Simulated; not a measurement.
# ZrO2 (Pca2_1): N_O, q = −1

Aim: the structure, spin and electronic states of N_O in ZrO2 (Pca2_1) with charge −1. The model is a cell of 96 host atoms with 1 O taken out and 1 N put in.

Method: plane-wave PAW DFT, PBEsol; relaxation and single points of a defect supercell at fixed charge in a uniform background.

### 1. The starting structure

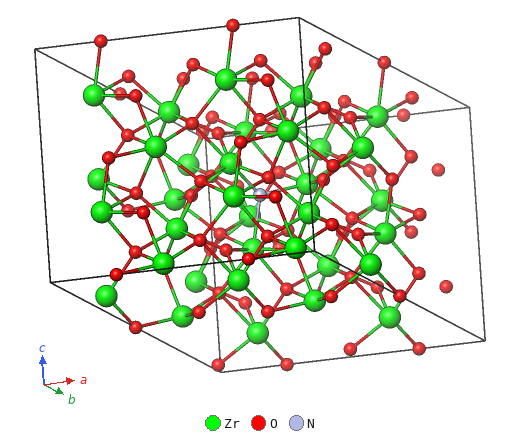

The cell as given, from a free direction (zirconium green, oxygen red, nitrogen light blue). Bonds to atoms that aren't drawn are left out. Some periodic images of atoms are drawn too.

The cell holds 96 atoms: 32 Zr, 63 O and 1 N. Its edges and angles: a = 10.514 Å, b = 11.386 Å, c = 10.141 Å, α = 90.0°, β = 90.0°, γ = 62.5°. It derives from ZrO2 (space group Pca2_1). Nearest the centre at fractional (0.549, 0.535, 0.554): N93 at 0.00 Å, Zr79 at 2.03 Å, Zr77 at 2.15 Å, Zr4 at 2.15 Å, O91 at 2.53 Å, O42 at 2.72 Å, O90 at 2.72 Å, O48 at 2.81 Å. The cell carries charge −1.

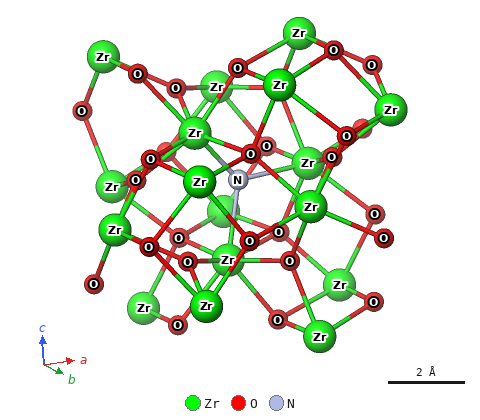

The atoms within 5 Å of the centre.

Known beforehand: the electronic dielectric constant, (5.41, 5.73, 5.43), and the static one, (22.67, 29.02, 27.41), computed on the host (DFPT, PBEsol).

The cell's shortest repeat is 10.1 Å.

### 2. Geometry, PBEsol

Each atom starts 0.05 Å or so off its site in a random direction. Forces are taken at one point at (¼, ¼, ¼). The cell holds 1 electron more than the neutral one, with a uniform background that keeps it neutral on the whole.

File qm1.relax/input.yaml:

```yaml
crystal:
  lattice:
    - [5.25687232, 0.0, 0.0]
    - [5.25687232, 10.1001496, 0.0]
    - [0.0, 0.0, 5.07055471]
  atoms:
    - { symbol: Zr, position: [0.16486166, 0.86641349, 0.74732522] }
    - { symbol: Zr, position: [0.66486166, 0.36641349, 0.74732522] }
    - { symbol: Zr, position: [0.39768863, 0.13358651, 0.74732522] }
    - { symbol: Zr, position: [0.89768863, 0.63358651, 0.74732522] }
    - { symbol: Zr, position: [0.33513834, 0.63358651, 0.24732522] }
    - { symbol: Zr, position: [0.83513834, 0.13358651, 0.24732522] }
    - { symbol: Zr, position: [0.10231137, 0.36641349, 0.24732522] }
    - { symbol: Zr, position: [0.60231137, 0.86641349, 0.24732522] }
    - { symbol: O, position: [0.500915, 0.73094175, 0.50007719] }
    - { symbol: O, position: [1.000915, 0.23094175, 0.50007719] }
    - { symbol: O, position: [0.40211746, 0.96502243, 0.60859858] }
    - { symbol: O, position: [0.90211746, 0.46502243, 0.60859858] }
    - { symbol: O, position: [0.33216231, 0.53497757, 0.60859858] }
    - { symbol: O, position: [0.83216231, 0.03497757, 0.60859858] }
    - { symbol: O, position: [0.4627985, 0.26905825, 0.50007719] }
    - { symbol: O, position: [0.9627985, 0.76905825, 0.50007719] }
    - { symbol: O, position: [0.16783769, 0.96502243, 0.10859858] }
    - { symbol: O, position: [0.66783769, 0.46502243, 0.10859858] }
    - { symbol: O, position: [-0.000915, 0.76905825, 7.719e-05] }
    - { symbol: O, position: [0.499085, 0.26905825, 7.719e-05] }
    - { symbol: O, position: [0.09788254, 0.53497757, 0.10859858] }
    - { symbol: O, position: [0.59788254, 0.03497757, 0.10859858] }
    - { symbol: O, position: [0.0372015, 0.23094175, 7.719e-05] }
    - { symbol: O, position: [0.5372015, 0.73094175, 7.719e-05] }
  supercell: [2, 1, 2]
  defects: [{ substitution: { at: 92, symbol: "N" } }]
total_charge: -1
basis:
  ecutwfc: 420
  xc_grid: 2
hamiltonian:
  xc: pbesol
  pseudopotentials: { kind: paw, paw: { folder: soft_1 }, xc_functional: pbe }
kpoints:
  mp_grid: { grid: [1, 1, 1], shift: [0.25, 0.25, 0.25] }
scf:
  occupations: { method: fixed }
  max_iter: 100
output:
  forces: true
  charged_corrections:
    epsilon: [5.41, 5.73, 5.43]
    static_epsilon: [22.67, 29.02, 27.41]
relax:
  f_tol: 0.02
  max_steps: 80
  random_displacement: { amplitude: 0.05, seed: 165 }
checkpoint:
  write: "../qm1.relax.run"
  compress: false
  write_wavefunctions: true
  write_every: 100000
```

Launch:

```console
$ dft run input.yaml --threads 8 --pin off --max-ram 22609MiB --backend cpu --events-out ev --progress --plain --runs-dir out
```

Numbers of over 12 decimals in the logs are rounded to 6 here.

Log:

```text
[... repeated set-up lines and file paths are left out, and long positions are rounded to six places ...]
Engine: dft, aarch64-unknown-linux-gnu
Pseudopotentials: kind: paw
Pseudopotential: Zr, paw, valence charge 12, recommended cutoff 420 eV (normal), soft_1/Zr.paw
Pseudopotential: O, paw, valence charge 6, recommended cutoff 420 eV (normal), soft_1/O.paw
Pseudopotential: N, paw, valence charge 5, recommended cutoff 420 eV (normal), soft_1/N.paw
Functional definition: PBEsol
  exchange = pbesol_x
  correlation = pbesol_c
Crystal: 96 atoms, lattice volume = 1076.888 Å³
Basis set: ecut = 420 eV, 21045 PW (Γ), exchange–correlation on 144×160×144 points (8 copies of the dense FFT grid, shifted against one another)
Bands: 480, of which v1, the nominal top of the filled ones, is band 384 counted from 1 (383 counted from 0)
Symmetry: 1 space group operations
k-points: 1
Non-local potential: Zr, projectors of the file, l = 0: 3, l = 1: 2, l = 2: 2, l = 3: 1
Non-local potential: O, projectors of the file, l = 0: 2, l = 1: 2, l = 2: 1
Non-local potential: N, projectors of the file, l = 0: 2, l = 1: 2, l = 2: 1
PAW form: soft (Blöchl's): semilocal exchange-correlation on the pseudo side does not see the compensation charge
PAW frozen core: Zr, regenerated for the run's functional, and the local potential with it (the file was generated under x = pbe(κ = 0.804, μ = 0.219515), c = pbe(β = 0.066725))
PAW frozen core: O, regenerated for the run's functional, and the local potential with it (the file was generated under x = pbe(κ = 0.804, μ = 0.219515), c = pbe(β = 0.066725))
PAW frozen core: N, regenerated for the run's functional, and the local potential with it (the file was generated under x = pbe(κ = 0.804, μ = 0.219515), c = pbe(β = 0.066725))
PAW one-centre angular grid: Zr, 590 points (default); XC on 64 Gauss nodes
PAW one-centre angular grid: O, 110 points (default); XC on 64 Gauss nodes
PAW one-centre angular grid: N, 110 points (default); XC on 64 Gauss nodes
Initial density: superposition of atomic densities (chi_scale 0.1, normalization cell, long waves kept (reshape's long-wave potential 0.17 eV rms))
Initial wavefunctions: pseudopotential atomic-orbital guess
Functional: x = pbesol(κ = 0.804, μ = 0.123457), c = pbesol(β = 0.046)
SCF iter   1: F=—  HF=-167989.925699 eV  |F-HF|=—  |Δ(HF+E_count)|=         —  Δρ=5.73e-2  dr2=3.92e1  ethr=3.10e-3  ⟨swp⟩=4.0  Hψ=1462  notcnv=0  defer=93
preconditioner: auto → Resta (q_TF=auto, 2.579 Å⁻¹)  ε∞=4.2  [insulator: Δε(μ)=3.314 eV  Ē_g=16.760 eV  n_scr=328 (ndim 8)  ℏωp=30.0 eV  f_vac=0.000  ε∞_Penn≈4.2]
SCF iter   2: F=—  HF=-167985.575868 eV  |F-HF|=—  |Δ(HF+E_count)|=    4.35e0  Δρ=3.25e-2  dr2=8.93e0  ethr=3.10e-3  ⟨swp⟩=3.0  Hψ=714  notcnv=0  defer=93
SCF iter   3: F=—  HF=-167985.127476 eV  |F-HF|=—  |Δ(HF+E_count)|=   4.48e-1  Δρ=1.46e-2  dr2=2.98e0  ethr=1.16e-3  ⟨swp⟩=2.0  Hψ=776  notcnv=0  defer=90
SCF iter   4: F=—  HF=-167984.786910 eV  |F-HF|=—  |Δ(HF+E_count)|=   3.41e-1  Δρ=3.53e-3  dr2=1.41e-1  ethr=3.88e-4  ⟨swp⟩=3.0  Hψ=588  notcnv=0  defer=94
SCF iter   5: F=—  HF=-167984.825896 eV  |F-HF|=—  |Δ(HF+E_count)|=   3.90e-2  Δρ=2.02e-3  dr2=3.78e-2  ethr=1.84e-5  ⟨swp⟩=3.0  Hψ=709  notcnv=0  defer=94
SCF iter   6: F=—  HF=-167984.824437 eV  |F-HF|=—  |Δ(HF+E_count)|=   1.46e-3  Δρ=6.23e-4  dr2=3.48e-3  ethr=4.92e-6  ⟨swp⟩=2.0  Hψ=648  notcnv=0  defer=94
SCF iter   7: F=—  HF=-167984.827168 eV  |F-HF|=—  |Δ(HF+E_count)|=   2.73e-3  Δρ=1.57e-4  dr2=2.65e-4  ethr=4.53e-7  ⟨swp⟩=3.0  Hψ=587  notcnv=0  defer=94
SCF iter   8: F=—  HF=-167984.827301 eV  |F-HF|=—  |Δ(HF+E_count)|=   1.33e-4  Δρ=8.56e-5  dr2=7.22e-5  ethr=3.45e-8  ⟨swp⟩=3.0  Hψ=603  notcnv=0  defer=94
SCF iter   9: F=-167984.827294 eV  HF=-167984.827297 eV  |F-HF|=2.85e-6  |Δ(HF+E_count)|=   4.23e-6  Δρ=2.72e-5  dr2=6.67e-6  ethr=1.30e-9  ⟨swp⟩=3.0  Hψ=1481  notcnv=0
SCF 1 converged in 9 iterations: F = -167984.827294 eV  dr2 = 6.67e-6
  greatest PAW one-centre occupation: 0.996 electrons in one spin orbital (limit 2), on the Zr atom at site 73 (counted from 0), in its partial waves of l = 0
relax step   1: F+E_penalty+E_count = -167984.82729380 eV  Δ(F+E_penalty+E_count) = +0.000e0 eV  max|allowed force component| = 1.975e0 eV/Å  Δτ_max = 0.0000 Å  (9 SCF iters, dr2 threshold 1.00e-5 eV, accepted)
[... the SCF cycles and remarks between the steps are left out from here to the last step ...]
relax step   2: F+E_penalty+E_count = -167986.19944231 eV  Δ(F+E_penalty+E_count) = -1.372e0 eV  max|allowed force component| = 9.737e-1 eV/Å  Δτ_max = 0.1866 Å  (6 SCF iters, dr2 threshold 1.00e-4 eV, accepted)
relax step   3: F+E_penalty+E_count = -167986.79062646 eV  Δ(F+E_penalty+E_count) = -5.912e-1 eV  max|allowed force component| = 5.233e-1 eV/Å  Δτ_max = 0.1008 Å  (5 SCF iters, dr2 threshold 5.93e-5 eV, accepted)
relax step   4: F+E_penalty+E_count = -167986.81440276 eV  Δ(F+E_penalty+E_count) = -2.378e-2 eV  max|allowed force component| = 1.741e-1 eV/Å  Δτ_max = 0.0435 Å  (5 SCF iters, dr2 threshold 6.66e-5 eV, accepted)
relax step   5: F+E_penalty+E_count = -167986.81680999 eV  Δ(F+E_penalty+E_count) = -2.407e-3 eV  max|allowed force component| = 3.886e-2 eV/Å  Δτ_max = 0.0147 Å  (5 SCF iters, dr2 threshold 3.36e-6 eV, accepted)
SCF iter   1: F=—  HF=-167986.816077 eV  |F-HF|=—  |Δ(HF+E_count)|=         —  Δρ=2.29e-4  dr2=5.36e-4  ethr=7.65e-7  ⟨swp⟩=5.0  Hψ=905  notcnv=0  defer=94
SCF iter   2: F=—  HF=-167986.815968 eV  |F-HF|=—  |Δ(HF+E_count)|=   1.10e-4  Δρ=1.13e-4  dr2=1.05e-4  ethr=6.98e-8  ⟨swp⟩=2.0  Hψ=705  notcnv=0  defer=89
SCF iter   3: F=—  HF=-167986.815957 eV  |F-HF|=—  |Δ(HF+E_count)|=   1.05e-5  Δρ=4.99e-5  dr2=1.95e-5  ethr=1.36e-8  ⟨swp⟩=2.0  Hψ=649  notcnv=0  defer=89
SCF iter   4: F=—  HF=-167986.817249 eV  |F-HF|=—  |Δ(HF+E_count)|=   1.29e-3  Δρ=1.30e-5  dr2=1.68e-6  ethr=2.53e-9  ⟨swp⟩=2.0  Hψ=642  notcnv=0  defer=89
SCF iter   5: F=—  HF=-167986.817248 eV  |F-HF|=—  |Δ(HF+E_count)|=   7.67e-8  Δρ=3.27e-6  dr2=1.12e-7  ethr=2.19e-10  ⟨swp⟩=2.0  Hψ=584  notcnv=0  defer=89
SCF iter   6: F=-167986.817248 eV  HF=-167986.817249 eV  |F-HF|=2.64e-8  |Δ(HF+E_count)|=   2.46e-8  Δρ=2.10e-6  dr2=3.83e-8  ethr=1.30e-11  ⟨swp⟩=4.0  Hψ=1385  notcnv=0
SCF 6 converged in 6 iterations: F = -167986.817248 eV  dr2 = 3.83e-8
relax step   6: F+E_penalty+E_count = -167986.81724848 eV  Δ(F+E_penalty+E_count) = -4.385e-4 eV  max|allowed force component| = 1.688e-2 eV/Å  Δτ_max = 0.0043 Å  (6 SCF iters, accepted)
NSCF: frozen V_eff on 1 k-points
the band table was solved once a step of the walk had ended and its energy, with any forces and stress, was formed, with the checks that follow a solve (1970 applications of the Hamiltonian). They found nothing against the state; [...]
SCF converged after 6 iterations
Free energy (F): -167986.817248 eV
Harris-Foulkes:  -167986.817249 eV  (|F-HF|=2.64e-8)
Internal energy: -167986.817248 eV  (E = F + TS)
E sigma→0 (E₀):  -167986.817248 eV
Fermi energy:    11.859826 eV
--- Per-component energies (eV) ---
  E_band       = -2393.292305
  E_kinetic    = 20937.670781
  E_local      = -36608.211034  (includes V_loc(G=0)·N_el)
  E_nonlocal   = 5707.700288
  E_hartree    = 12534.589074
  E_xc         = -9501.903683
  E_vxc        = -11721.415345  (∫ρ·V_xc dr)
  E_paw        = -103107.918338  (= ΣΔE_a)
  E_vpaw       = -5778.270094  (= ΣTr[D̂ρ^β])
  E_aug_tail   = 0.049037  (compensation charges beyond the density's cutoff)
  E_ewald      = -57956.347682
  E_core_change = 7.554309  (= ΣΔE_core)
  E_smearing   = -0.000000  (= −TS)
  E_closure    = 0.000000  (closes the sum)
  E_deformation_potential = -21.184948  (in the stress; not in F)
  Σ components = -167986.817248   (vs F -167986.817248, Δ=0.00e0)
--- Forces (eV/Å), atoms counted from 1 ---
  atom   1  Zr     0.00291538     0.00369944    -0.00299327
  atom   2  Zr     0.00563767    -0.00253573    -0.00215994
  [... 1 atom left out ...]
  atom   4  Zr    -0.00003693    -0.01048437    -0.00303128
  [... 37 atoms left out ...]
  atom  42  O     -0.00065702     0.00439846     0.00259398
  [... 5 atoms left out ...]
  atom  48  O     -0.00208753     0.00259929     0.00087134
  [... 12 atoms left out ...]
  atom  61  O      0.00158727     0.00305483    -0.00358729
  [... 15 atoms left out ...]
  atom  77  Zr    -0.00657912    -0.00654242    -0.00542281
  [... 1 atom left out ...]
  atom  79  Zr     0.00113604     0.00399064    -0.00379568
  [... 5 atoms left out ...]
  atom  85  O      0.00093634     0.00089045    -0.00486285
  [... 4 atoms left out ...]
  atom  90  O      0.00012440     0.00211399     0.00311829
  atom  91  O      0.00072995    -0.00224032     0.00185317
  [... 1 atom left out ...]
  atom  93  N      0.00624235     0.00348384     0.00517038
  [... 3 atoms left out ...]
  max |Σ_I F_I| component: 1.17e-5 eV/Å
--- Charged-cell corrections in eV (Makov–Payne, q = -1.000 e, ε = [22.670, 29.020, 27.410]) ---
  F (periodic)     = -167986.817248  (uncorrected; the corrections below are reported, never added to it)
  E_corr1          = +0.076570  (monopole, q²α_M/2ε̄L, of the cell on which ε is isotropic)
  F Makov-Payne    = -167986.740679  (F + E_corr1; no measured alignment; for a localised charge, not one spread in a band: unchecked)
  no potential alignment in this run, which stands beside a crystal: run the host's input off dft write-host-input, and read the two finished runs by dft place-levels (neither reads a slab, a wire or a sheet, whose cell leaves a vacuum)
--- Band table (eV) ---
  k-point 0: bands = ["-36.2702", "-36.2596", "-36.2539", "-36.2493", [... 472 left out ...] "17.9782", "18.0349", "18.0945", "18.1090"]
--- Relaxed structure (6 steps of the walk, 6 accepted, 0 SCFs on fresh bases) ---
  F+E_penalty+E_count = -167986.81724848 eV   max|allowed force component| = 1.688e-2 eV/Å
  atoms:
    - { symbol: Zr, position: [0.082500, 0.865641, 0.373581] }
    - { symbol: Zr, position: [0.332737, 0.366054, 0.374205] }
    [... 1 atom left out ...]
    - { symbol: Zr, position: [0.453785, 0.629280, 0.378895] }
    [... 37 atoms left out ...]
    - { symbol: O, position: [0.331397, 0.463913, 0.554953] }
    [... 5 atoms left out ...]
    - { symbol: O, position: [0.266321, 0.731830, 0.499350] }
    [... 12 atoms left out ...]
    - { symbol: O, position: [0.668035, 0.533517, 0.299110] }
    [... 15 atoms left out ...]
    - { symbol: Zr, position: [0.663891, 0.631817, 0.622187] }
    [... 1 atom left out ...]
    - { symbol: Zr, position: [0.551781, 0.370208, 0.623397] }
    [... 5 atoms left out ...]
    - { symbol: O, position: [0.667967, 0.536927, 0.809444] }
    [... 4 atoms left out ...]
    - { symbol: O, position: [0.838670, 0.464299, 0.554605] }
    - { symbol: O, position: [0.495866, 0.775825, 0.499681] }
    [... 1 atom left out ...]
    - { symbol: N, position: [0.551755, 0.534819, 0.553576] }
    [... 3 atoms left out ...]
```

Elapsed: 97 s, on 8 threads of Arm Neoverse V2, shared host; peak memory 3.1 GiB.

Step by step:

```
step  energy less that of the first step (eV)  largest force component (eV/Å)
   1                                   0.0000                          1.9750
   2                                  -1.3721                          0.9737
   3                                  -1.9633                          0.5233
   4                                  -1.9871                          0.1741
   5                                  -1.9895                          0.0389
   6                                  -1.9900                          0.0169
```

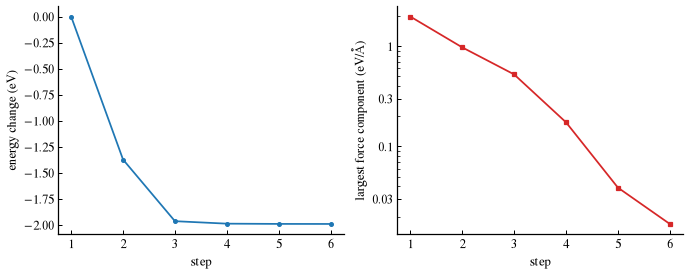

Energy and largest force along the relaxation.

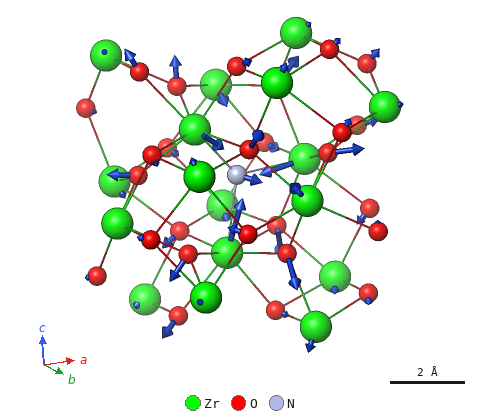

Displacements in the relaxation from the typed sites near the centre, exaggerated, the mean shift taken out; the longest in the cell stands for 0.07 Å.

The atoms that moved most (Å, from the sites as typed, ahead of the random displacement, the mean shift of all atoms taken out):

```
atom      dx      dy      dz  length
 O91  -0.005   0.070  -0.009   0.071
 Zr4   0.028  -0.042   0.048   0.069
 O61   0.011  -0.013  -0.058   0.061
 O85   0.028   0.021   0.047   0.059
Zr77  -0.050  -0.016  -0.021   0.056
 O92   0.022  -0.046   0.002   0.051
Zr79   0.025   0.040  -0.008   0.048
 O90   0.044  -0.006  -0.002   0.045
```

The largest force component ends at 0.0169 eV/Å, within the tolerance of 0.02 eV/Å. The energy fell by 1.99 eV, counted from the randomly displaced start.

Neighbours of N93 at the end:

```
atom  distance (Å)
Zr79         2.003
Zr77         2.073
 Zr4         2.082
 O91         2.586
 O90         2.740
 O42         2.783
 O48         2.850
 O61         2.853
 O92         2.872
 O85         2.873
```

[end of part 1 of 2]

[Logs are printed without paths, hosts, clocks, repeated set-up lines and the standing remarks that a program may print on its own settings, such as how far it seeks lower states.]

[Hosts, paths, dates, database ids (printed as entryN), source tags and the programs' standing remarks are cut or masked in the printed files.]

[A defect's name tells the site on which it was built; relaxed atoms can leave that site.]

[For some hosts the program warned that the k-mesh of the response run may be too coarse for force constants and the static dielectric constant; such warnings are not shown here.]
